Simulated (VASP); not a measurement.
# Run report: Al3GaN4, single-point calculation (part 1 of 2)

The run: single-point calculation of Al3GaN4 (P1, 16 atoms in the cell). Method and program: Kohn-Sham DFT of a periodic cell, PBE, VASP PAW PBE potentials, recommended, no spin polarisation (VASP 6.6.1).

The structure derives from a Materials Project entry. It belongs to a series of runs on one base structure; here: dynamics (NVT, Nosé–Hoover thermostat) at 200 K, volume × 1.0.

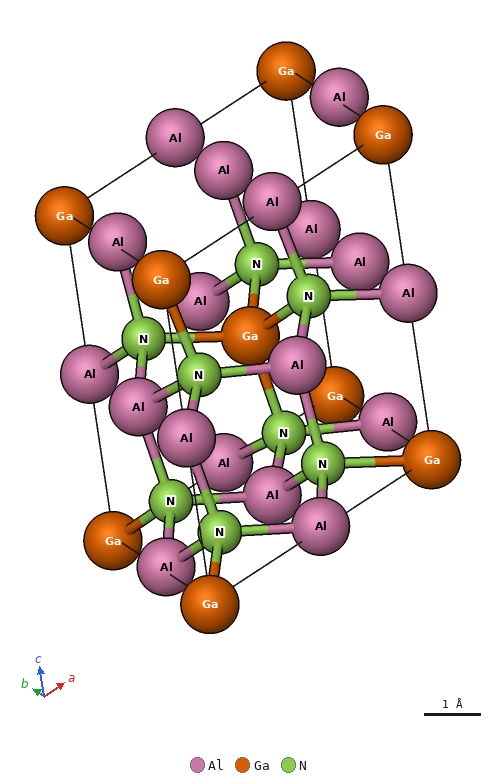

Figure 1. The structure (ball-and-stick view of the cell of the calculation, set on other vectors, seen slightly off an axis). An atom can appear more than once, as a periodic image.

INCAR:
```
SYSTEM = Al3GaN4
  PREC = Accurate
  ENCUT = 520
  EDIFF = 1E-6
  ISMEAR = -1
  SIGMA = 0.02
  LREAL = Auto
  LASPH = .TRUE.
  NELM = 100
  ALGO = Normal
  ISIF = 2
  LWAVE = .FALSE.
  LCHARG = .FALSE.
  GGA = PE
  NBANDS = 56
```

KPOINTS:
```
Automatic mesh
0
Gamma
  2 2 2
  0.5 0.5 0.5
```

POSCAR:
```
Al3GaN4
1.0
   -4.4014385300      4.4014385300      0.0000000000
    0.0000000000      4.4014385300     -4.4014385300
   -4.4014385300      0.0000000000     -4.4014385300
Al Ga N
6 2 8
Direct
    0.5028733186     -0.0066998550      0.0054025519
   -0.0017773735      0.4991200002      0.5027856200
    0.4913567429      0.4913365222      0.0029880004
    0.0054131166     -0.0089951273      0.5016760963
   -0.0085918501      0.5021366276      0.0116279029
    0.4996882235     -0.0006247957      0.5001105854
    0.4985557529      0.5027132572      0.4942419359
    0.0015367703      0.0113549240     -0.0081005334
    0.6367246710      0.1045157161      0.6328625246
    0.1241813321      0.6186383114      0.1326819620
    0.6254536968      0.6280698870      0.6362513030
    0.1399704882      0.1327024099      0.1297681420
    0.1203001011      0.6122760733      0.6332787522
    0.6166505522      0.1303731714      0.1331722563
    0.6301813557      0.6252634181      0.1132424085
    0.1273397314      0.1238383761      0.6103579504
```

Run on 1 thread of Intel Xeon (Sapphire Rapids), 64 GiB of memory available, shared host.

Launch command:
```bash
cat potpaw_PBE.64/Al/POTCAR potpaw_PBE.64/Ga_d/POTCAR potpaw_PBE.64/N/POTCAR > POTCAR
mpirun -np 1 vasp_std > vasp.out
```

OSZICAR:
```
N       E                     dE             d eps       ncg     rms          rms(c)
DAV:   1     0.823083111714E+03    0.82308E+03   -0.36855E+04  2120   0.188E+03
DAV:   2     0.319508267457E+02   -0.79113E+03   -0.73139E+03  2032   0.557E+02
DAV:   3    -0.120668050841E+03   -0.15262E+03   -0.14823E+03  2000   0.178E+02
DAV:   4    -0.131652678989E+03   -0.10985E+02   -0.10894E+02  2480   0.535E+01
DAV:   5    -0.131913503847E+03   -0.26082E+00   -0.26025E+00  2200   0.838E+00    0.240E+01
DAV:   6    -0.112686283438E+03    0.19227E+02   -0.67437E+01  2968   0.588E+01    0.775E+00
DAV:   7    -0.113059122160E+03   -0.37284E+00   -0.61886E+00  2104   0.122E+01    0.572E+00
DAV:   8    -0.113018531207E+03    0.40591E-01   -0.68137E-01  2568   0.628E+00    0.104E+00
DAV:   9    -0.112991378402E+03    0.27153E-01   -0.13046E-01  2864   0.417E+00    0.629E-01
DAV:  10    -0.112990340773E+03    0.10376E-02   -0.22776E-02  2184   0.643E-01    0.243E-01
DAV:  11    -0.112990992952E+03   -0.65218E-03   -0.22229E-03  2584   0.281E-01    0.320E-02
DAV:  12    -0.112991010499E+03   -0.17546E-04   -0.35711E-04  2104   0.978E-02    0.267E-02
DAV:  13    -0.112991014009E+03   -0.35102E-05   -0.26713E-05  2816   0.404E-02    0.990E-03
DAV:  14    -0.112991016235E+03   -0.22265E-05   -0.73985E-06  2072   0.202E-02    0.455E-03
DAV:  15    -0.112991016217E+03    0.18602E-07   -0.87028E-07  1280   0.889E-03
   1 F= -.11299102E+03 E0= -.11299102E+03  d E =-.142216E-11
```

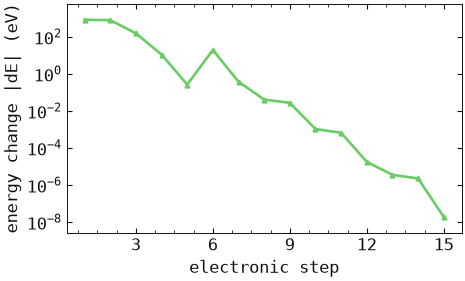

Figure 2. Convergence of the self-consistent field: energy change |dE| against the electronic step. It takes 15 electronic steps. The density is held fixed in the first few steps, and dE rises again when its update begins.

Parts of OUTCAR:
```
SYSTEM = Al3GaN4
   PREC = Accurate
   ENCUT = 520
   EDIFF = 1E-6
   ISMEAR = -1
   LREAL = Auto
   LASPH = .TRUE.
   NELM = 100
   ISIF = 2
   GGA = PE

 ion  position               nearest neighbor table
   1  0.503  0.993  0.005-  12 1.85  15 1.87   9 1.89  14 1.93   7 3.05   5 3.05   3 3.06   6 3.09
                             4 3.09   8 3.11   8 3.12   4 3.13   6 3.14   3 3.17   5 3.18
   2  0.998  0.499  0.503-  13 1.86  10 1.88  11 1.90  16 1.91   8 3.04   5 3.07   4 3.08   3 3.09
                             7 3.10   6 3.11   6 3.12   7 3.13   3 3.14   4 3.14   5 3.16
   3  0.491  0.491  0.003-  14 1.84  10 1.87  11 1.87  15 1.95   5 3.05   1 3.06   6 3.08   8 3.08
                             2 3.09   7 3.11   7 3.12   2 3.14   6 3.15   1 3.17   5 3.17
   4  0.005  0.991  0.502-  16 1.85   9 1.87  12 1.90  13 1.93   7 3.05   2 3.08   1 3.09   6 3.10
                             8 3.10   5 3.11   5 3.12   8 3.12   6 3.13   1 3.13   2 3.14
   5  0.991  0.502  0.012-  15 1.84  10 1.88  12 1.88  13 1.93   7 3.04   1 3.05   3 3.05   2 3.07
                             8 3.09   4 3.11   4 3.12   8 3.14   2 3.16   3 3.17   1 3.18
   6  0.500  0.999  0.500-  14 1.87  11 1.89  16 1.89   9 1.91   3 3.08   8 3.08   1 3.09   4 3.10
                             2 3.11   7 3.11   7 3.11   2 3.12   4 3.13   1 3.14   3 3.15
   7  0.499  0.503  0.494-  13 1.92  15 1.94  11 2.00   9 2.02   5 3.04   1 3.05   4 3.05   2 3.10
                             3 3.11   6 3.11   6 3.11   3 3.12   2 3.13
   8  0.002  0.011  0.992-  16 1.94  14 1.96  10 2.00  12 2.02   2 3.04   6 3.08   3 3.08   5 3.09
                             4 3.10   1 3.11   1 3.12   4 3.12   5 3.14
   9  0.637  0.105  0.633-   4 1.87   1 1.89   6 1.91   7 2.02
  10  0.124  0.619  0.133-   3 1.87   2 1.88   5 1.88   8 2.00
  11  0.625  0.628  0.636-   3 1.87   6 1.89   2 1.90   7 2.00
  12  0.140  0.133  0.130-   1 1.85   5 1.88   4 1.90   8 2.02
  13  0.120  0.612  0.633-   2 1.86   7 1.92   5 1.93   4 1.93
  14  0.617  0.130  0.133-   3 1.84   6 1.87   1 1.93   8 1.96
  15  0.630  0.625  0.113-   5 1.84   1 1.87   7 1.94   3 1.95
  16  0.127  0.124  0.610-   4 1.85   6 1.89   2 1.91   8 1.94

  LATTYP: Found a face centered cubic cell.
 ALAT       =     8.8028770600

  Lattice vectors:

 A1 = (  -4.4014385300,   4.4014385300,   0.0000000000)
 A2 = (   0.0000000000,   4.4014385300,  -4.4014385300)
 A3 = (  -4.4014385300,   0.0000000000,  -4.4014385300)

Analysis of symmetry for initial positions (statically):
=====================================================================
 Subroutine PRICEL returns:
 Original cell was already a primitive cell.

 Routine SETGRP: Setting up the symmetry group for a
 face centered cubic supercell.

 Subroutine GETGRP returns: Found  1 space group operations
 (whereof  1 operations were pure point group operations)
 out of a pool of 48 trial point group operations.

The static configuration has the point symmetry C_1 .

Analysis of symmetry for dynamics (positions and initial velocities):
=====================================================================
 Subroutine PRICEL returns:
 Original cell was already a primitive cell.

 Routine SETGRP: Setting up the symmetry group for a
 face centered cubic supercell.

 Subroutine GETGRP returns: Found  1 space group operations
 (whereof  1 operations were pure point group operations)
 out of a pool of 48 trial point group operations.

The dynamic configuration has the point symmetry C_1 .

 Subroutine INISYM returns: Found  1 space group operations
 (whereof  1 operations are pure point group operations),
 and found     1 'primitive' translations

----------------------------------------------------------------------------------------

                                     Primitive cell

  volume of cell :     170.5352

  direct lattice vectors                    reciprocal lattice vectors
    -4.401438530  4.401438530  0.000000000    -0.113599224  0.113599224  0.113599224
     0.000000000  4.401438530 -4.401438530     0.113599224  0.113599224 -0.113599224
    -4.401438530  0.000000000 -4.401438530    -0.113599224 -0.113599224 -0.113599224

  length of vectors
     6.224574063  6.224574063  6.224574063     0.196759627  0.196759627  0.196759627

  position of ions in fractional coordinates (direct lattice)
     0.502873319  0.993300145  0.005402552
     0.998222627  0.499120000  0.502785620
     0.491356743  0.491336522  0.002988000
     0.005413117  0.991004873  0.501676096
     0.991408150  0.502136628  0.011627903
     0.499688224  0.999375204  0.500110585
     0.498555753  0.502713257  0.494241936
     0.001536770  0.011354924  0.991899467
     0.636724671  0.104515716  0.632862525
     0.124181332  0.618638311  0.132681962
     0.625453697  0.628069887  0.636251303
     0.139970488  0.132702410  0.129768142
     0.120300101  0.612276073  0.633278752
     0.616650552  0.130373171  0.133172256
     0.630181356  0.625263418  0.113242408
     0.127339731  0.123838376  0.610357950

  ion indices of the primitive-cell ions
   primitive index   ion index
                 1           1
                 2           2
                 3           3
                 4           4
                 5           5
                 6           6
                 7           7
                 8           8
                 9           9
                10          10
                11          11
                12          12
                13          13
                14          14
                15          15
                16          16

----------------------------------------------------------------------------------------

 KPOINTS: Automatic mesh

Automatic generation of k-mesh.
 Grid dimensions read from file:
 generate k-points for:    2    2    2

 Generating k-lattice:

  Cartesian coordinates                     Fractional coordinates (reciprocal lattice)
    -0.056799612  0.056799612  0.056799612     0.500000000  0.000000000  0.000000000
     0.056799612  0.056799612 -0.056799612     0.000000000  0.500000000  0.000000000
    -0.056799612 -0.056799612 -0.056799612     0.000000000  0.000000000  0.500000000

  Length of vectors
     0.098379814  0.098379814  0.098379814

  Shift w.r.t. Gamma in fractional coordinates (k-lattice)
     0.500000000  0.500000000  0.500000000

 Subroutine IBZKPT returns following result:
 ===========================================

 Found     16 irreducible k-points:

 Following reciprocal coordinates:
            Coordinates               Weight
  0.250000  0.250000  0.250000      2.000000
  0.250000  0.000000  0.000000      2.000000
  0.000000  0.000000 -0.250000      2.000000
  0.000000  0.250000  0.000000      2.000000
 -0.250000  0.250000  0.250000      2.000000
  0.250000 -0.250000  0.250000      2.000000
  0.250000  0.250000 -0.250000      2.000000
  0.250000  0.000000  0.500000      2.000000
 -0.250000  0.500000  0.500000      2.000000
  0.250000  0.500000  0.000000      2.000000
  0.000000  0.500000 -0.250000      2.000000
  0.500000  0.000000 -0.250000      2.000000
  0.500000  0.500000  0.250000      2.000000
  0.500000 -0.250000  0.500000      2.000000
  0.000000  0.250000  0.500000      2.000000
  0.500000  0.250000  0.000000      2.000000
   k-points           NKPTS =     16   k-points in BZ     NKDIM =     16   number of bands    NBANDS=     56
   number of dos      NEDOS =    301   number of ions     NIONS =     16
   total plane-waves  NPLWV = 110592
   dimension x,y,z NGX =    48 NGY =   48 NGZ =   48
   dimension x,y,z NGXF=    96 NGYF=   96 NGZF=   96
   ions per type =               6   2   8
   NGX,Y,Z   is equivalent  to a cutoff of  12.82, 12.82, 12.82 a.u.
   NGXF,Y,Z  is equivalent  to a cutoff of  25.64, 25.64, 25.64 a.u.
 SYSTEM =  Al3GaN4
   PREC   = accura    normal or accurate (medium, high low for compatibility)
   ISTART =      0    job   : 0-new  1-cont  2-samecut
   ICHARG =      2    charge: 1-file 2-atom 10-const
   ISPIN  =      1    spin polarized calculation?
   LNONCOLLINEAR =      F non collinear calculations
   LSORBIT =      F    spin-orbit coupling
   LASPH  =      T    aspherical Exc in radial PAW
   ENCUT  =  520.0 eV  38.22 Ry    6.18 a.u.  11.57 11.57 11.57*2*pi/ulx,y,z
   NELM   =    100;   NELMIN=  2; NELMDL= -5     # of ELM steps
   EDIFF  = 0.1E-05   stopping-criterion for ELM
   LREAL  =      T    real-space projection
   EDIFFG = 0.1E-04   stopping-criterion for IOM
   NSW    =      0    number of steps for IOM
   IBRION =     -1    ionic relax: 0-MD 1-quasi-New 2-CG
   NFREE  =      0    steps in history (QN), initial steepest desc. (CG)
   ISIF   =      2    stress and relaxation
   ISYM   =      2    0-nonsym 1-usesym 2-fastsym
   POTIM  = 0.5000    time-step for ionic-motion
   TEBEG  =    0.0;   TEEND  =   0.0 temperature during run
   PSTRESS=    0.0 pullay stress
   NELECT =      84.0000    total number of electrons
   NUPDOWN=      -1.0000    fix difference up-down
   EMIN   =  10.00;   EMAX   =-10.00  energy-range for DOS
   EFERMI =   0.00;   METHOD = LEGACY
   ISMEAR =    -1;   SIGMA  =   0.02  broadening in eV -4-tet -1-fermi 0-gaus
   EFERMI_NEDOS =   21; number of points for ismear=-14 and -15
   IALGO  =     38    algorithm
   IMIX   =      4    mixing-type and parameters
     AMIX     =   0.40;   BMIX     =  1.00
     AMIX_MAG =   1.60;   BMIX_MAG =  1.00
  volume/ion in A,a.u.               =      10.66        71.93
  Fermi-wavevector in a.u.,A,eV,Ry     =   1.292895  2.443217 22.743196  1.671578
  Thomas-Fermi vector in A             =   2.424575
   LORBIT       =      0    0 simple, 1 ext, 2 COOP (PROOUT), +10 PAW based schemes
   GGA     = PE    functional components
   LHFCALC =     F    Hartree Fock is set to
   AEXX    =    0.0000 exact exchange contribution
   IVDW    =     0    specifies the selected vdW correction
   LEPSILON=     F    determine dielectric tensor
   LRPA    =     F    only Hartree local field effects (RPA)
 non-spin polarized calculation
  energy-cutoff  :      520.00
  volume of cell :      170.54
 maximum number of plane-waves:      4612
 NGX is ok and might be reduce to    48
   NGX = 23   NGY = 23   NGZ = 23

 number of electron      84.0000001 magnetization

 Free energy of the ion-electron system (eV)
  ---------------------------------------------------
  ext. energy  EPLUGINS =         0.00000000
  ---------------------------------------------------
  free energy    TOTEN  =      -112.99101622 eV

  energy without entropy =     -112.99101622  energy(sigma->0) =     -112.99101622

 E-fermi :   6.2786     XC(G=0): -11.1422     alpha+bet :-15.2842

 val. band max:        5.7766470506   @ k =   0.0000   0.0000  -0.2500
 cond. band min:       9.7304669613   @ k =   0.0000   0.2500   0.0000
 fundamental gap:      3.9538199107
 Fermi energy:         6.2785970474

 k-point     1 :       0.2500    0.2500    0.2500
  band No.  band energies     occupation
      1      -9.2408      2.00000
      2      -8.2104      2.00000
      3      -8.1025      2.00000
      4      -7.9755      2.00000
      5      -7.8470      2.00000
      6      -7.7197      2.00000
      7      -7.5991      2.00000
      8      -7.4526      2.00000
      9      -7.0378      2.00000
     10      -7.0339      2.00000
     11      -6.9149      2.00000
     12      -6.9131      2.00000
     13      -6.4861      2.00000
     14      -6.3089      2.00000
     15      -6.2831      2.00000
     16      -6.1771      2.00000
     17      -6.0811      2.00000
     18      -6.0480      2.00000
     19      -0.4489      2.00000
     20       0.0839      2.00000
     21       0.1583      2.00000
     22       0.3701      2.00000
     23       0.5606      2.00000
     24       1.0927      2.00000
     25       1.1316      2.00000
     26       3.1752      2.00000
     27       3.2257      2.00000
     28       3.2942      2.00000
     29       3.8861      2.00000
     30       3.9329      2.00000
     31       3.9821      2.00000
     32       4.3342      2.00000
     33       4.4405      2.00000
     34       4.5579      2.00000
     35       4.6689      2.00000
     36       4.7732      2.00000
     37       4.9456      2.00000
     38       4.9800      2.00000
     39       5.2304      2.00000
     40       5.3707      2.00000
     41       5.5946      2.00000
     42       5.7221      2.00000
     43       9.8177      0.00000
     44       9.9209      0.00000
     45      10.1167      0.00000
     46      10.3057      0.00000
     47      11.6083      0.00000
     48      12.8163      0.00000
     49      13.0115      0.00000
     50      13.1575      0.00000
     51      13.3223      0.00000
     52      13.8396      0.00000
     53      14.4313      0.00000
     54      14.4910      0.00000
```

Cost: the PBE single point behind this (16 atoms in its input) took 3.3 min of wall time on one MPI rank of Intel Xeon Platinum 8488C (Sapphire Rapids). The machine was shared with other jobs.
